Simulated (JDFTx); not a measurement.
**Run report: In, field calculation**

- system: In (slab, 4 atoms in the cell)
- method: Kohn-Sham DFT of a periodic cell, PBEsol with D3(BJ), PseudoDojo-SR-PBEsol-0.4.1-standard, no spin polarisation (JDFTx 1.7.0 (patched build))

The structure derives from a Materials Project entry.

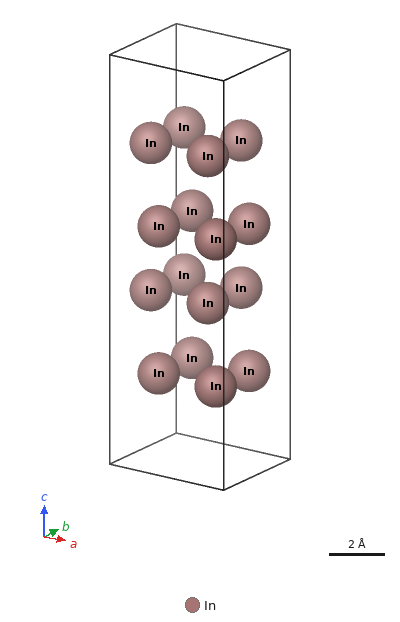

*The input geometry (spheres-only view of the 2 × 2 repeat of the cell, with the vacuum cut short, seen slightly off an axis). An atom can appear more than once, as a periodic image.*

### Key numbers

- outcome: converged
- electrons treated: 52
- free energy: −6167.1952 eV
- Fermi energy: −3.745 eV
- gap on the k-point mesh: none (metallic)
- largest force (length of the vector): 0.264 eV/Å
- dipole moment: 0.30 D
- hardware: 1 thread of AMD EPYC (Zen 5), 16 GiB of memory available, shared host
- wall time: 1.7 min
- peak memory: 0.23 GiB

### Notes

Notes on the run: WARNING: filled levels still moved by 2.1e-05 Eh in the last cycle and may be farther than that from their end: converge the SCF further; WARNING: the last solve of the electrons (or of bands or displaced states from it) ended unconverged. Points of doubt noted for this run: forces on coarse density grid; slab dipole by some per cent.

### Input file
```
lattice \
    6.3103126219    -3.1551563110     0.0000000000 \
    0.0000000000     5.4648910364     0.0000000000 \
    0.0000000000     0.0000000000    43.8557495898
coords-type Lattice
ion In     0.6666666667     0.3333333333     0.3231719003 0
ion In     0.3333333333     0.6666666667     0.4413060572 0
ion In     0.6666666667     0.3333333333     0.5586939428 1
ion In     0.3333333333     0.6666666667     0.6768280997 1

ion-species pseudo/In.upf
elec-cutoff 31
elec-ex-corr gga-PBEsol
van-der-waals D3BJ
kpoint-folding 7 7 1
elec-smearing Fermi 0.0018374661
elec-n-bands 34
electronic-SCF nIterations 100 energyDiffThreshold 1e-08
electronic-minimize nIterations 30 energyDiffThreshold 1e-7
coulomb-interaction Slab 001
coulomb-truncation-embed 0.000000 0.000000 0.500000
electric-field 0 0 0.00194469
converge-empty-states yes
forces-output-coords Cartesian

dump-name run.$VAR
dump End Ecomponents EigStats BandEigs Kpoints Forces Dipole
```

Launched with:
```bash
jdftx -c 1 -i In.in -o In.out
```

### What the program printed
```
*************** JDFTx 1.7.0 (patched build) ***************

Input parsed successfully to the following command list (including defaults):
[... the input with its defaults ...]

---------- Setting up symmetries ----------

Found 24 point-group symmetries of the bravais lattice
Found 6 space-group symmetries with basis
reduced to 6 space-group symmetries with electric field
Applied RMS atom displacement 3.64326e-10 bohrs to make symmetries exact.

---------- Initializing the Grid ----------
R =
[      6.31031     -3.15516            0  ]
[            0      5.46489            0  ]
[            0            0      43.8557  ]
unit cell volume = 1512.37
G =
[   0.995701   0.574868         -0  ]
[          0    1.14974          0  ]
[          0         -0   0.143269  ]
Minimum fftbox size, Smin = [  32  32  220  ]
Chosen fftbox size, S = [  32  32  224  ]

---------- Exchange Correlation functional ----------
Initalized PBEsol GGA exchange.
Initalized PBEsol GGA correlation.

---------- Setting up pseudopotentials ----------
Width of ionic core gaussian charges (only for fluid interactions / plotting) set to 0

Reading pseudopotential file 'pseudo/In.upf':
  'In' pseudopotential, 'PBESOL' functional
  Generated using ONCVPSP code by D. R. Hamann
  13 valence electrons, 3 orbitals, 6 projectors, 1001 radial grid points, with lMax = 2
    4D    l: 2   occupation: 10.0   eigenvalue: -0.683211
    5S    l: 0   occupation:  2.0   eigenvalue: -0.303394
    5P    l: 1   occupation:  1.0   eigenvalue: -0.092565
  Core radius for overlap checks: 2.17 bohrs.

Initialized 1 species with 4 total atoms.

Folded 1 k-points by 7x7x1 to 49 k-points.

---------- Setting up k-points, bands, fillings ----------
Adding inversion symmetry to k-mesh for non-inversion-symmetric unit cell.
Reduced to 8 k-points under symmetry.
Computing the number of bands and number of electrons
Calculating initial fillings.
nElectrons:  52.000000   nBands: 34   nStates: 8

----- Setting up reduced wavefunction bases (one per k-point) -----
average nbasis = 12465.327 , ideal nbasis = 12467.962

---------- Setting up coulomb interaction ----------
Setting up double-sized grid for truncated Coulomb potentials:
R =
[      6.31031     -3.15516            0  ]
[            0      5.46489            0  ]
[            0            0      87.7115  ]
unit cell volume = 3024.75
G =
[   0.995701   0.574868         -0  ]
[          0    1.14974          0  ]
[          0         -0  0.0716347  ]
Chosen fftbox size, S = [  32  32  448  ]
Integer grid location selected as the embedding center:
   Grid: [  0  0  112  ]
   Lattice: [  0  0  0.5  ]
   Cartesian: [  0  0  21.9279  ]
Constructing Wigner-Seitz cell: 8 faces (6 quadrilaterals, 2 hexagons)
Range-separation parameter for embedded mesh potentials due to point charges: 0.560222 bohrs.
Initialized slab truncation along lattice direction 001

Initializing DFT-D3(BJ) calculator:
	Parameters set for gga-PBEsol functional
	s6:  1.000  s8:  2.949
	a1:  0.447  a2:  6.174
	Per-atom parameters loaded for:
	In:  sqrtQ[a0]:  7.021  Rcov[a0]:  2.419  CN: [ 0.00 0.96 1.94 2.94 ]

---------- Setting up 2D ewald sum ----------
Optimum gaussian width for ewald sums = 3.503231 bohr.
Real space sums over 289 unit cells with max indices [  8  8  0  ]
Reciprocal space sums over 81 terms with max indices [  4  4  0  ]

Computing DFT-D3 correction:
# coordination-number In 5.312 7.127 7.127 5.312
# diagonal-C6 In 310.83 310.83 310.83 310.83
EvdW_6 =   -0.010024
EvdW_8 =   -0.028274

---------- Allocating electronic variables ----------
Initializing wave functions:  linear combination of atomic orbitals
In pseudo-atom occupations:   s ( 2 )  p ( 1 )  d ( 10 )
	FillingsUpdate:  mu: -0.068146906  nElectrons: 52.000000
LCAOMinimize: Iter:   0  F: -226.4116350678439744  |grad|_K:  3.276e-02  alpha:  1.000e+00
LCAOMinimize: 	Step increased F by 1.071181e-01, reducing alpha to 5.785762e-03.
	FillingsUpdate:  mu: -0.145602578  nElectrons: 52.000000
LCAOMinimize: Iter:   1  F: -226.4710931931288940  |grad|_K:  2.491e-02  alpha:  5.786e-03  linmin: -1.850e-01  cgtest:  1.008e+00
[... 21 lines of inner loops ...]
LCAOMinimize: 	Predicted alpha/alphaT>3.000000, increasing alphaT to 1.147405e-01.
	FillingsUpdate:  mu: -0.164176819  nElectrons: 52.000000
LCAOMinimize: Iter:  10  F: -226.5644241209065797  |grad|_K:  1.924e-05  alpha:  1.345e-01  linmin:  6.678e-05  cgtest: -7.584e-03
LCAOMinimize: Converged (|Delta F|<1.000000e-06 for 2 iters).

Computing DFT-D3 correction:
# coordination-number In 5.312 7.127 7.127 5.312
# diagonal-C6 In 310.83 310.83 310.83 310.83
EvdW_6 =   -0.010024
EvdW_8 =   -0.028274

-------- Electronic minimization -----------
Will mix electronic density at each iteration.
	FillingsUpdate:  mu: -0.164176799  nElectrons: 52.000000
	FillingsUpdate:  mu: -0.182445177  nElectrons: 52.000000
SCF: Cycle:  0   F: -226.631722602471029   dF: -6.730e-02   |Residual|: 3.511e-02   |deigs|: 2.489e-02
	FillingsUpdate:  mu: -0.181905881  nElectrons: 52.000000
SCF: Cycle:  1   F: -226.636027141928707   dF: -4.305e-03   |Residual|: 1.812e-02   |deigs|: 4.304e-03
	FillingsUpdate:  mu: -0.180316318  nElectrons: 52.000000
SCF: Cycle:  2   F: -226.638181457005629   dF: -2.154e-03   |Residual|: 9.857e-03   |deigs|: 2.489e-03
	FillingsUpdate:  mu: -0.178015933  nElectrons: 52.000000
SCF: Cycle:  3   F: -226.639240101805342   dF: -1.059e-03   |Residual|: 5.411e-03   |deigs|: 3.591e-03
	FillingsUpdate:  mu: -0.176317136  nElectrons: 52.000000
SCF: Cycle:  4   F: -226.639711927923940   dF: -4.718e-04   |Residual|: 5.101e-03   |deigs|: 1.488e-03
	FillingsUpdate:  mu: -0.172343356  nElectrons: 52.000000
SCF: Cycle:  5   F: -226.640060363334612   dF: -3.484e-04   |Residual|: 2.870e-03   |deigs|: 3.790e-03
	FillingsUpdate:  mu: -0.169800116  nElectrons: 52.000000
SCF: Cycle:  6   F: -226.640158226123845   dF: -9.786e-05   |Residual|: 2.558e-03   |deigs|: 2.793e-03
	FillingsUpdate:  mu: -0.165778040  nElectrons: 52.000000
SCF: Cycle:  7   F: -226.640177503649568   dF: -1.928e-05   |Residual|: 3.305e-03   |deigs|: 4.383e-03
	FillingsUpdate:  mu: -0.162168639  nElectrons: 52.000000
SCF: Cycle:  8   F: -226.640184936432036   dF: -7.433e-06   |Residual|: 1.871e-03   |deigs|: 3.418e-03
	FillingsUpdate:  mu: -0.155733377  nElectrons: 52.000000
SCF: Cycle:  9   F: -226.640212765306813   dF: -2.783e-05   |Residual|: 1.535e-03   |deigs|: 6.541e-03
	FillingsUpdate:  mu: -0.151724893  nElectrons: 52.000000
SCF: Cycle: 10   F: -226.640218926095599   dF: -6.161e-06   |Residual|: 1.108e-03   |deigs|: 4.158e-03
	FillingsUpdate:  mu: -0.142312221  nElectrons: 52.000000
SCF: Cycle: 11   F: -226.640239067721893   dF: -2.014e-05   |Residual|: 1.005e-03   |deigs|: 9.435e-03
	FillingsUpdate:  mu: -0.138655339  nElectrons: 52.000000
SCF: Cycle: 12   F: -226.640238664786750   dF: +4.029e-07   |Residual|: 7.158e-04   |deigs|: 3.549e-03
	FillingsUpdate:  mu: -0.138760518  nElectrons: 52.000000
SCF: Cycle: 13   F: -226.640238800978636   dF: -1.362e-07   |Residual|: 3.117e-04   |deigs|: 1.412e-04
	FillingsUpdate:  mu: -0.138245693  nElectrons: 52.000000
SCF: Cycle: 14   F: -226.640238225165803   dF: +5.758e-07   |Residual|: 2.137e-04   |deigs|: 5.142e-04
	FillingsUpdate:  mu: -0.138354809  nElectrons: 52.000000
SCF: Cycle: 15   F: -226.640238138567582   dF: +8.660e-08   |Residual|: 1.748e-04   |deigs|: 3.392e-04
	FillingsUpdate:  mu: -0.138278227  nElectrons: 52.000000
SCF: Cycle: 16   F: -226.640239056172220   dF: -9.176e-07   |Residual|: 1.530e-04   |deigs|: 1.286e-04
	FillingsUpdate:  mu: -0.137880591  nElectrons: 52.000000
SCF: Cycle: 17   F: -226.640240584099814   dF: -1.528e-06   |Residual|: 1.280e-04   |deigs|: 5.021e-04
	FillingsUpdate:  mu: -0.137827750  nElectrons: 52.000000
SCF: Cycle: 18   F: -226.640241711534685   dF: -1.127e-06   |Residual|: 9.850e-05   |deigs|: 4.051e-04
	FillingsUpdate:  mu: -0.137805496  nElectrons: 52.000000
SCF: Cycle: 19   F: -226.640242038738990   dF: -3.272e-07   |Residual|: 6.163e-05   |deigs|: 9.688e-05
	FillingsUpdate:  mu: -0.137750396  nElectrons: 52.000000
SCF: Cycle: 20   F: -226.640242274826988   dF: -2.361e-07   |Residual|: 4.521e-05   |deigs|: 2.318e-04
	FillingsUpdate:  mu: -0.137599297  nElectrons: 52.000000
SCF: Cycle: 21   F: -226.640242343436768   dF: -6.861e-08   |Residual|: 2.179e-05   |deigs|: 2.172e-04
	FillingsUpdate:  mu: -0.137596970  nElectrons: 52.000000
SCF: Cycle: 22   F: -226.640242359019709   dF: -1.558e-08   |Residual|: 1.125e-05   |deigs|: 1.070e-04
	FillingsUpdate:  mu: -0.137610840  nElectrons: 52.000000
SCF: Cycle: 23   F: -226.640242370658882   dF: -1.164e-08   |Residual|: 5.993e-06   |deigs|: 9.047e-05
	FillingsUpdate:  mu: -0.137615611  nElectrons: 52.000000
SCF: Cycle: 24   F: -226.640242379195513   dF: -8.537e-09   |Residual|: 4.463e-06   |deigs|: 7.043e-05
	FillingsUpdate:  mu: -0.137635782  nElectrons: 52.000000
SCF: Cycle: 25   F: -226.640242384568609   dF: -5.373e-09   |Residual|: 2.288e-06   |deigs|: 1.123e-04
SCF: Converged (|Delta E|<1.000000e-08 for 2 iters).

WARNING: filled levels still moved by 2.1e-05 Eh in the last cycle and may be farther than that from their end: converge the SCF further.
Setting wave functions to eigenvectors of Hamiltonian
Converging empty states (this may take a while):
EmptyStates: None of the convergence criteria satisfied.
|deigs|: 2.077e-04

Computing DFT-D3 correction:
# coordination-number In 5.312 7.127 7.127 5.312
# diagonal-C6 In 310.83 310.83 310.83 310.83
EvdW_6 =   -0.010024
EvdW_8 =   -0.028274

# Ionic positions in lattice coordinates:
ion In   0.666666666666667   0.333333333333333   0.323171900300000 0
ion In   0.333333333333333   0.666666666666667   0.441306057200000 0
ion In   0.666666666666667   0.333333333333333   0.558693942800000 1
ion In   0.333333333333333   0.666666666666667   0.676828099700000 1

# Forces in Cartesian coordinates:
force In   0.000000000000000   0.000000000000000   0.005082594385260 0
force In   0.000000000000000  -0.000000000000000   0.003803593035865 0
force In   0.000000000000000  -0.000000000000000  -0.003653899760177 1
force In   0.000000000000000  -0.000000000000000  -0.005142666107447 1

# Energy components:
   Eewald =    -1817.5515395399218050
Eexternal =       -0.0002268042848871
       EH =    -1615.5090194134231751
     Eloc =     3139.0391718170462809
      Enl =      -58.7839727812422410
     EvdW =       -0.0382981968967238
      Exc =      -79.2209379235143842
 Exc_core =       38.5665867054775475
       KE =      166.8589611206399468
-------------------------------------
     Etot =     -226.6392750161192566
       TS =        0.0009673684493590
-------------------------------------
        F =     -226.6402423845686087

IonicMinimize: Iter:   0  F: -226.640242384568609  |grad|_K:  2.575e-03
IonicMinimize: None of the convergence criteria satisfied after 0 iterations.

#--- Lowdin population analysis ---
# oxidation-state In +0.041 +0.002 +0.002 +0.029

Dumping 'run.eigStats' ...
	eMin: -0.676283 at state 3 ( [ +0.000000 +0.428571 +0.000000 ] spin 0 )
	HOMO: -0.141809 at state 0 ( [ +0.000000 +0.000000 +0.000000 ] spin 0 )
	mu  : -0.137662
	LUMO: -0.136798 at state 6 ( [ +0.142857 +0.428571 +0.000000 ] spin 0 )
	eMax: +0.179383 at state 0 ( [ +0.000000 +0.000000 +0.000000 ] spin 0 )
	HOMO-LUMO gap: +0.005011
	Optical gap  : +0.020542 at state 5 ( [ +0.142857 +0.285714 +0.000000 ] spin 0 )
WARNING: the last solve of the electrons (or of bands or displaced states from it) ended unconverged.
Done!
```

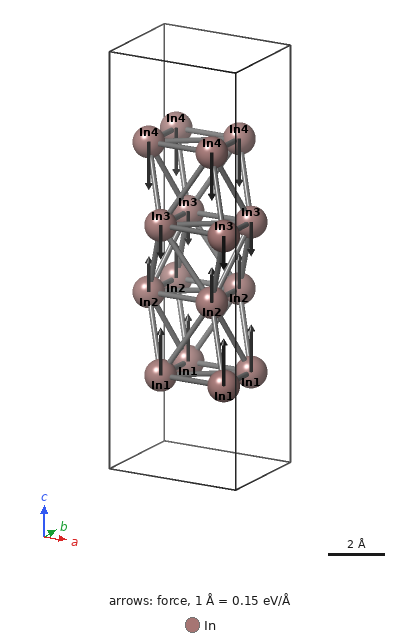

*Forces on the atoms as black arrows (ball-and-stick view of the 2 × 2 repeat of the cell, with the vacuum cut short, seen slightly off an axis; atoms are numbered from 1 in the order of the input).*

The largest act on In1, In4 (0.26 eV/Å); In2 (0.20 eV/Å); In3 (0.19 eV/Å). The geometry is not a stationary point of this energy.
